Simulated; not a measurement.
**BSCl: basis-set convergence**

How large a basis does BSCl need? Two functionals and correlated methods are run in growing sets.

Program: an electronic-structure code, Gaussian basis. Level of theory: one geometry, several basis sets. These are calculated values, not measurements.

The runs, in order: PBE0-D4/def2-SVP; ωB97M-V/def2-SVP; PBE0-D4/def2-QZVPP; ωB97M-V/def2-QZVPP; CCSD(T)/cc-pV(D+d)Z; CCSD(T)/cc-pV(T+d)Z; CCSD(T)/cc-pV(Q+d)Z; the functionals' def2-TZVPP values are taken from earlier runs.

## Step 1: The geometry

The geometry comes from an earlier relaxation with PBE0-D4 in a triple-zeta def2 set; it is a stationary point.

SMILES `S=BCl`, 3 atoms, charge 0, spin multiplicity 1.

Atoms are counted from 1 here; the program's logs count them from 0.

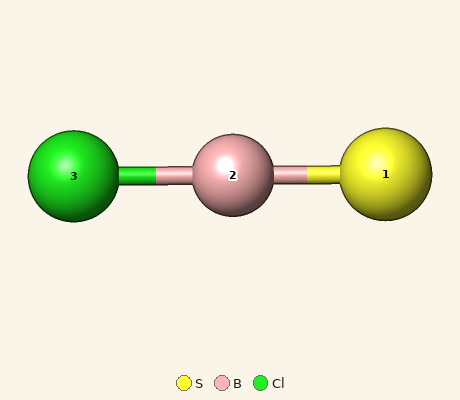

The structure; sulfur yellow, boron pink, chlorine green; atoms are numbered from 1 in the order of the file.

## Step 2: PBE0-D4 in def2-SVP

File in.yaml:

```yaml
crystal:
  periodic: [false, false, false]
  atoms:
    - {symbol: S, position_ang: [-1.049205, 1.165341, -0.443974]}
    - {symbol: B, position_ang: [-0.015259, 0.016922, -0.006463]}
    - {symbol: Cl, position_ang: [1.064463, -1.182273, 0.450427]}
basis:
  gaussian: {orbitals: def2-SVP}
hamiltonian: {xc: pbe0, dispersion: d4}
output: {orbitals: {seedname: orbitals}}
```

Started as:

```console
$ dft run in.yaml --threads 2 --pin off --events-out ev --progress --plain --max-ram 32768MiB --backend cpu
```

The log of the run:

```text
Functional definition: PBE0
  name "PBE0"
  cite "Adamo & Barone, J. Chem. Phys. 110, 6158 (1999) doi:10.1063/1.478522"
  cite "Perdew, Burke & Ernzerhof, Phys. Rev. Lett. 77, 3865 (1996) doi:10.1103/PhysRevLett.77.3865"
  parent pbe
  parameter a = 0.25
  parameter kappa = 0.804
  parameter beta = 0.06672455060314922
  exchange = (1 - a)*pbe_x(kappa = kappa, mu = beta*pi^2/3) + a*exact_x
  correlation = pbe_c(beta = beta)
464 factors; integrals over basis functions are off by at most 1.1e-3 eV
mean field evaluation 1: about -24018.4629 eV, gradient 1.4e1 eV
mean field evaluation 2: about -24018.4976 eV, gradient 1.5e1 eV
mean field evaluation 4: about -24019.1390 eV, gradient 1.6e0 eV
mean field evaluation 8: about -24019.2154 eV, gradient 1.9e-1 eV
mean field evaluation 16: about -24019.2155 eV, gradient 4.7e-5 eV
mean field -24019.21548465 eV, -882.6898882518 hartree, gradient 4.7e-5 eV, S^2 0.000000; 0 other end points of the search recorded, 0 dependent functions left out
reference -24019.21550112 eV, -882.6898888570 hartree; 19, 19 occupied and 31, 31 virtual orbitals, 464 factors
Total energy: -24019.27890117 eV, -882.6922187661 hartree
```

It took 0.77 s on 2 threads of AMD EPYC 7R13, shared host.

## Step 3: ωB97M-V in def2-SVP

Edit in.yaml of step 2 so:

```diff
@@ -8,3 +8,3 @@
   gaussian: {orbitals: def2-SVP}
-hamiltonian: {xc: pbe0, dispersion: d4}
+hamiltonian: {xc: {name: wB97M-V}}
 output: {orbitals: {seedname: orbitals}}
```

The command is unchanged.

The log of the run:

```text
Functional definition: wB97M-V
  name "wB97M-V"
  cite "Mardirossian & Head-Gordon, J. Chem. Phys. 144, 214110 (2016) doi:10.1063/1.4952647"
  cite "Becke, J. Chem. Phys. 107, 8554 (1997) doi:10.1063/1.475007"
  cite "Vydrov & Van Voorhis, J. Chem. Phys. 133, 244103 (2010) doi:10.1063/1.3521275"
  # Of w^i u^j: cxij and so on, Table III.
  parameter omega = 0.3/bohr
  parameter cx = 0.15
  parameter cx01 = 1.007
  parameter cx10 = 0.259
  parameter css00 = 0.443
  parameter css04 = -1.437
  parameter css10 = -4.535
  parameter css20 = -3.390
  parameter css43 = 4.278
  parameter cos00 = 1.000
  parameter cos10 = 1.358
  parameter cos20 = 2.924
  parameter cos21 = -8.812
  parameter cos60 = -1.390
  parameter cos61 = 9.142
  parameter b = 6.0
  parameter c = 0.01
  gx(w, u) = 1 - cx + cx01*u + cx10*w
  gss(w, u) = css00 + css04*u^4 + css10*w + css20*w^2 + css43*w^4*u^3
  gos(w, u) = cos00 + cos10*w + (cos20 + cos21*u)*w^2 + (cos60 + cos61*u)*w^6
  exchange = spin_sum(e_x_unif_sr(omega)*gx(b97_w, b97_u_x)) + cx*exact_x_sr(omega) + exact_x_lr(omega)
  correlation = spin_sum(e_c_pw_mod_same_spin*gss(b97_w, b97_u_same))
      + integral(e_c_pw_mod_opposite_spin*gos(b97_w_opposite, b97_u_opposite)) + vv10(b, c)
464 factors; integrals over basis functions are off by at most 1.1e-3 eV
128 factors; integrals over basis functions are off by at most 1.5e-5 eV
mean field evaluation 1: about -24025.7907 eV, gradient 1.6e1 eV
mean field evaluation 2: about -24025.9323 eV, gradient 1.7e1 eV
mean field evaluation 4: about -24026.7403 eV, gradient 6.9e-1 eV
mean field evaluation 8: about -24026.7834 eV, gradient 1.8e-2 eV
mean field evaluation 16: about -24026.7834 eV, gradient 1.5e-5 eV
mean field -24026.78337530 eV, -882.9680031035 hartree, gradient 1.5e-5 eV, S^2 0.000000; 0 other end points of the search recorded, 0 dependent functions left out
reference -24026.78340194 eV, -882.9680040825 hartree; 19, 19 occupied and 31, 31 virtual orbitals, 464 factors
Total energy: -24026.78340194 eV, -882.9680040825 hartree
```

It took 2.6 s on 2 threads of AMD EPYC 7R13, shared host.

## Step 4: PBE0-D4 in def2-QZVPP

Edit in.yaml of step 3 so:

```diff
@@ -7,4 +7,4 @@
 basis:
-  gaussian: {orbitals: def2-SVP}
-hamiltonian: {xc: {name: wB97M-V}}
+  gaussian: {orbitals: "def2-QZVPP.json"}
+hamiltonian: {xc: pbe0, dispersion: d4}
 output: {orbitals: {seedname: orbitals}}
```

Same command.

The log of the run:

```text
Functional definition: PBE0
  name "PBE0"
  cite "Adamo & Barone, J. Chem. Phys. 110, 6158 (1999) doi:10.1063/1.478522"
  cite "Perdew, Burke & Ernzerhof, Phys. Rev. Lett. 77, 3865 (1996) doi:10.1103/PhysRevLett.77.3865"
  parent pbe
  parameter a = 0.25
  parameter kappa = 0.804
  parameter beta = 0.06672455060314922
  exchange = (1 - a)*pbe_x(kappa = kappa, mu = beta*pi^2/3) + a*exact_x
  correlation = pbe_c(beta = beta)
931 factors; their error is unknown
mean field evaluation 1: about -24027.2419 eV, gradient 2.3e1 eV
mean field evaluation 2: about -24027.1530 eV, gradient 2.5e1 eV
mean field evaluation 4: about -24028.5847 eV, gradient 1.8e0 eV
mean field evaluation 8: about -24028.5924 eV, gradient 1.2e-2 eV
mean field evaluation 16: about -24028.6183 eV, gradient 2.6e-5 eV
mean field -24028.61832926 eV, -883.0354364178 hartree, gradient 2.6e-5 eV, S^2 0.000000; 0 other end points of the search recorded, 0 dependent functions left out
reference -24028.61835466 eV, -883.0354373513 hartree; 19, 19 occupied and 178, 178 virtual orbitals, 931 factors
Total energy: -24028.68175472 eV, -883.0377672604 hartree
```

It took 5 s on 2 threads of AMD EPYC 7R13, shared host; peak memory 0.38 GiB.

## Step 5: ωB97M-V in def2-QZVPP

Edit in.yaml of step 4 so:

```diff
@@ -8,3 +8,3 @@
   gaussian: {orbitals: "def2-QZVPP.json"}
-hamiltonian: {xc: pbe0, dispersion: d4}
+hamiltonian: {xc: {name: wB97M-V}}
 output: {orbitals: {seedname: orbitals}}
```

The command is unchanged.

The log of the run:

```text
Functional definition: wB97M-V
  name "wB97M-V"
  cite "Mardirossian & Head-Gordon, J. Chem. Phys. 144, 214110 (2016) doi:10.1063/1.4952647"
  cite "Becke, J. Chem. Phys. 107, 8554 (1997) doi:10.1063/1.475007"
  cite "Vydrov & Van Voorhis, J. Chem. Phys. 133, 244103 (2010) doi:10.1063/1.3521275"
  # Of w^i u^j: cxij and so on, Table III.
  parameter omega = 0.3/bohr
  parameter cx = 0.15
  parameter cx01 = 1.007
  parameter cx10 = 0.259
  parameter css00 = 0.443
  parameter css04 = -1.437
  parameter css10 = -4.535
  parameter css20 = -3.390
  parameter css43 = 4.278
  parameter cos00 = 1.000
  parameter cos10 = 1.358
  parameter cos20 = 2.924
  parameter cos21 = -8.812
  parameter cos60 = -1.390
  parameter cos61 = 9.142
  parameter b = 6.0
  parameter c = 0.01
  gx(w, u) = 1 - cx + cx01*u + cx10*w
  gss(w, u) = css00 + css04*u^4 + css10*w + css20*w^2 + css43*w^4*u^3
  gos(w, u) = cos00 + cos10*w + (cos20 + cos21*u)*w^2 + (cos60 + cos61*u)*w^6
  exchange = spin_sum(e_x_unif_sr(omega)*gx(b97_w, b97_u_x)) + cx*exact_x_sr(omega) + exact_x_lr(omega)
  correlation = spin_sum(e_c_pw_mod_same_spin*gss(b97_w, b97_u_same))
      + integral(e_c_pw_mod_opposite_spin*gos(b97_w_opposite, b97_u_opposite)) + vv10(b, c)
887 factors; their error is unknown
152 factors; integrals over basis functions are off by at most 3.9e-5 eV
mean field evaluation 1: about -24035.1330 eV, gradient 1.7e1 eV
mean field evaluation 2: about -24035.4675 eV, gradient 1.6e1 eV
mean field evaluation 4: about -24036.0602 eV, gradient 1.1e0 eV
mean field evaluation 8: about -24036.0778 eV, gradient 4.1e-2 eV
mean field -24036.07777162 eV, -883.3095658684 hartree, gradient 4.4e-5 eV, S^2 0.000000; 0 other end points of the search recorded, 0 dependent functions left out
reference -24036.07781140 eV, -883.3095673304 hartree; 19, 19 occupied and 178, 178 virtual orbitals, 887 factors
Total energy: -24036.07781140 eV, -883.3095673304 hartree
```

It took 13 s on 2 threads of AMD EPYC 7R13, shared host; peak memory 0.46 GiB.

## Step 6: Density functionals: the series

The def2-TZVPP values come from earlier runs at the same geometry.

```csv
functional,basis,functions,energy (eV),from the largest (eV),HOMO (eV),LUMO (eV)
PBE0-D4,def2-SVP,50,-24019.2789,9.403,-8.17,-0.60
PBE0-D4,def2-TZVPP,115,-24027.9603,0.721,-8.24,-0.93
PBE0-D4,def2-QZVPP,197,-24028.6818,0.000,-8.27,-1.00
ωB97M-V,def2-SVP,50,-24026.7834,9.294,-10.21,1.59
ωB97M-V,def2-TZVPP,115,-24035.4020,0.676,-10.33,1.20
ωB97M-V,def2-QZVPP,197,-24036.0778,0.000,-10.36,1.09
```

## Step 7: CCSD(T) in cc-pV(D+d)Z

Edit in.yaml of step 5 so:

```diff
@@ -7,4 +7,3 @@
 basis:
-  gaussian: {orbitals: "def2-QZVPP.json"}
-hamiltonian: {xc: {name: wB97M-V}}
-output: {orbitals: {seedname: orbitals}}
+  gaussian: {orbitals: "cc-pV(D+d)Z.json"}
+correlation: {method: ccsd_t}
```

The command is unchanged.

The log of the run:

```text
Functional definition: HF
  name "HF"
  cite "Fock, Z. Phys. 61, 126 (1930) doi:10.1007/BF01340294"
  parent pbe
  exchange = exact_x
  correlation = 0
599 factors; integrals over basis functions are off by at most 8.7e-4 eV
mean field evaluation 1: about -23993.1455 eV, gradient 1.7e1 eV
mean field evaluation 2: about -23993.4637 eV, gradient 1.8e1 eV
mean field evaluation 4: about -23994.7303 eV, gradient 1.9e0 eV
mean field evaluation 8: about -23994.7645 eV, gradient 1.6e-1 eV
mean field evaluation 16: about -23993.9106 eV, gradient 1.2e1 eV
mean field -23994.76467405 eV, -881.7913375357 hartree, gradient 8.1e-6 eV, S^2 0.000000; 0 other end points of the search recorded, 0 dependent functions left out
11 core orbitals not correlated: weight in the atoms' cores, before any rotation towards them, 1.000 or more for the frozen orbitals, at most 0.000 for the correlated occupied ones
reference -23994.76467405 eV, -881.7913375357 hartree; 8, 8 occupied and 41, 41 virtual orbitals, 599 factors
second order -9.31780311 eV of doubles, -0.00000000 eV of singles
cycle   1  -9.69852806 eV  change   -3.8e-1 eV  update   9.0e-2
cycle   2  -9.94807015 eV  change   -2.5e-1 eV  update   2.7e-2
cycle   3  -10.01850505 eV  change   -7.0e-2 eV  update   1.6e-2
cycle   4  -10.01425707 eV  change    4.2e-3 eV  update   3.6e-3
cycle   5  -10.01329394 eV  change    9.6e-4 eV  update   1.2e-3
cycle   6  -10.01317836 eV  change    1.2e-4 eV  update   3.0e-4
cycle   7  -10.01315132 eV  change    2.7e-5 eV  update   1.0e-4
cycle   8  -10.01319427 eV  change   -4.3e-5 eV  update   2.9e-5
cycle   9  -10.01319065 eV  change    3.6e-6 eV  update   8.8e-6
perturbative correction -0.40002389 eV, -0.0147006069 hartree
Total energy: -24005.17788860 eV, -882.1740161119 hartree
```

Wall time 1.9 s (2 threads of AMD EPYC 7R13, shared host).

## Step 8: CCSD(T) in cc-pV(T+d)Z

Edit in.yaml of step 7 so:

```diff
@@ -7,3 +7,4 @@
 basis:
-  gaussian: {orbitals: "cc-pV(D+d)Z.json"}
+  gaussian: {orbitals: "cc-pV(T+d)Z.json"}
 correlation: {method: ccsd_t}
+output: {orbitals: {seedname: orbitals}}
```

Launched as before.

The log of the run:

```text
Functional definition: HF
  name "HF"
  cite "Fock, Z. Phys. 61, 126 (1930) doi:10.1007/BF01340294"
  parent pbe
  exchange = exact_x
  correlation = 0
647 factors; integrals over basis functions are off by at most 8.6e-4 eV
mean field evaluation 1: about -23994.2400 eV, gradient 1.7e1 eV
mean field evaluation 2: about -23994.4620 eV, gradient 1.8e1 eV
mean field evaluation 4: about -23995.6171 eV, gradient 2.1e0 eV
mean field evaluation 8: about -23995.6487 eV, gradient 2.0e-1 eV
mean field evaluation 16: about -23994.2400 eV, gradient 1.7e1 eV
mean field -23995.64900688 eV, -881.8238361679 hartree, gradient 3.5e-6 eV, S^2 0.000000; 0 other end points of the search recorded, 0 dependent functions left out
11 core orbitals not correlated: weight in the atoms' cores, before any rotation towards them, 1.000 or more for the frozen orbitals, at most 0.000 for the correlated occupied ones
reference -23995.64900688 eV, -881.8238361679 hartree; 8, 8 occupied and 89, 89 virtual orbitals, 647 factors
second order -12.08795350 eV of doubles, -0.00000000 eV of singles
cycle   1  -12.46556865 eV  change   -3.8e-1 eV  update   9.3e-2
cycle   2  -12.77150703 eV  change   -3.1e-1 eV  update   2.9e-2
cycle   3  -12.86065772 eV  change   -8.9e-2 eV  update   1.6e-2
cycle   4  -12.85225593 eV  change    8.4e-3 eV  update   4.1e-3
cycle   5  -12.85072918 eV  change    1.5e-3 eV  update   1.6e-3
cycle   6  -12.85081388 eV  change   -8.5e-5 eV  update   4.2e-4
cycle   7  -12.85073777 eV  change    7.6e-5 eV  update   1.5e-4
cycle   8  -12.85077776 eV  change   -4.0e-5 eV  update   4.0e-5
cycle   9  -12.85078089 eV  change   -3.1e-6 eV  update   1.3e-5
perturbative correction -0.70263063 eV, -0.0258211994 hartree
Total energy: -24009.20241840 eV, -882.3219148545 hartree
```

Run time: 5.5 s. Hardware: 2 threads of AMD EPYC 7R13, shared host; peak memory 0.3 GiB.

## Step 9: CCSD(T) in cc-pV(Q+d)Z

Edit in.yaml of step 8 so:

```diff
@@ -7,4 +7,3 @@
 basis:
-  gaussian: {orbitals: "cc-pV(T+d)Z.json"}
+  gaussian: {orbitals: "cc-pV(Q+d)Z.json"}
 correlation: {method: ccsd_t}
-output: {orbitals: {seedname: orbitals}}
```

Started as:

```console
$ dft run in.yaml --threads 2 --pin off --events-out ev --progress --plain --max-ram 32768MiB --backend cuda --devices 0, --max-vram 18GiB
```

The log of the run:

```text
Functional definition: HF
  name "HF"
  cite "Fock, Z. Phys. 61, 126 (1930) doi:10.1007/BF01340294"
  parent pbe
  exchange = exact_x
  correlation = 0
1125 factors; integrals over basis functions are off by at most 8.0e-4 eV
mean field evaluation 1: about -23994.6132 eV, gradient 1.7e1 eV
mean field evaluation 2: about -23994.7352 eV, gradient 1.7e1 eV
mean field evaluation 4: about -23995.8360 eV, gradient 2.2e0 eV
mean field evaluation 8: about -23995.8662 eV, gradient 2.1e-1 eV
mean field evaluation 16: about -23994.6132 eV, gradient 1.7e1 eV
mean field -23995.86658037 eV, -881.8318318459 hartree, gradient 1.8e-6 eV, S^2 0.000000; 0 other end points of the search recorded, 0 dependent functions left out
11 core orbitals not correlated: weight in the atoms' cores, before any rotation towards them, 1.000 or more for the frozen orbitals, at most 0.000 for the correlated occupied ones
reference -23995.86658037 eV, -881.8318318459 hartree; 8, 8 occupied and 164, 164 virtual orbitals, 1125 factors
second order -13.14939429 eV of doubles, -0.00000000 eV of singles
cycle   1  -13.39746923 eV  change   -2.5e-1 eV  update   9.3e-2
cycle   2  -13.70780548 eV  change   -3.1e-1 eV  update   3.0e-2
cycle   3  -13.79978691 eV  change   -9.2e-2 eV  update   1.6e-2
cycle   4  -13.79069257 eV  change    9.1e-3 eV  update   4.1e-3
cycle   5  -13.78896291 eV  change    1.7e-3 eV  update   1.8e-3
cycle   6  -13.78909960 eV  change   -1.4e-4 eV  update   4.5e-4
cycle   7  -13.78898859 eV  change    1.1e-4 eV  update   1.7e-4
cycle   8  -13.78902919 eV  change   -4.1e-5 eV  update   4.3e-5
cycle   9  -13.78904123 eV  change   -1.2e-5 eV  update   1.4e-5
perturbative correction -0.79486732 eV, -0.0292108351 hartree
Total energy: -24010.45048892 eV, -882.3677805998 hartree
```

It took 19 s on 1 × H100 (card shared with other runs) with 2 threads of AMD EPYC 7R13, shared host; peak host memory 0.75 GiB.

The pieces so far (eV):

```csv
basis,HF,MP2 correlation,CCSD correlation,(T),total
cc-pV(D+d)Z,-23994.7647,-9.3178,-10.0132,-0.4000,-24005.1779
cc-pV(T+d)Z,-23995.6490,-12.0880,-12.8508,-0.7026,-24009.2024
cc-pV(Q+d)Z,-23995.8666,-13.1494,-13.7890,-0.7949,-24010.4505
```

## Step 10: Extrapolating to the complete basis

This step is arithmetic on the last runs, with X = 3 and 4: exp(−5.46√X) for Hartree-Fock, X^−3.05 for correlation.

```csv
level,energy at the limit (eV)
HF,-23995.9321
MP2,-24009.8372
CCSD,-24010.3891
CCSD(T),-24011.2496
```

```csv
basis,HF above its limit (eV),share of the MP2 correlation limit (%)
cc-pV(D+d)Z,1.167,67.0
cc-pV(T+d)Z,0.283,86.9
cc-pV(Q+d)Z,0.066,94.6
```

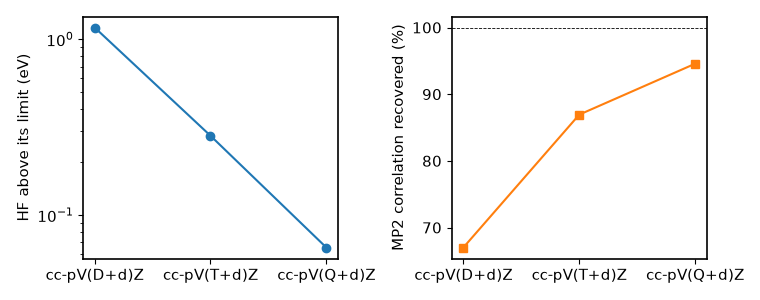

Hartree-Fock converges fast with the basis, correlation slowly.

## Step 11: Summary of results

| quantity | value |
| --- | --- |
| MP2 correlation recovered, cc-pV(D+d)Z | 67.0 % |
| MP2 correlation recovered, cc-pV(T+d)Z | 86.9 % |
| MP2 correlation recovered, cc-pV(Q+d)Z | 94.6 % |
| CCSD(T) limit from def2 sets (earlier runs) less the limit of this series | -107 meV |
| PBE0-D4: double and triple zeta above quadruple | 9.40, 0.72 eV |
| ωB97M-V: double and triple zeta above quadruple | 9.29, 0.68 eV |

**Reading.** PBE0-D4 gains 8.68 eV from double to triple zeta, then 0.72 eV more. In cc-pV(D+d)Z MP2 holds 67 % of its limit, in cc-pV(Q+d)Z 95 %, while Hartree-Fock is within 0.066 eV in the largest set. A limit from the def2 sets, made apart, differs by 107 meV, a least measure of the doubt on such a limit. Total energies overstate the basis error of differences, where much of it tends to cancel. The LUMO of ωB97M-V is positive and keeps falling with the basis (1.59 to 1.09 eV): an unbound level that the basis holds in place.

For PBE0-D4 the largest set took about 6 times as long as the smallest (5 s against 0.77 s).
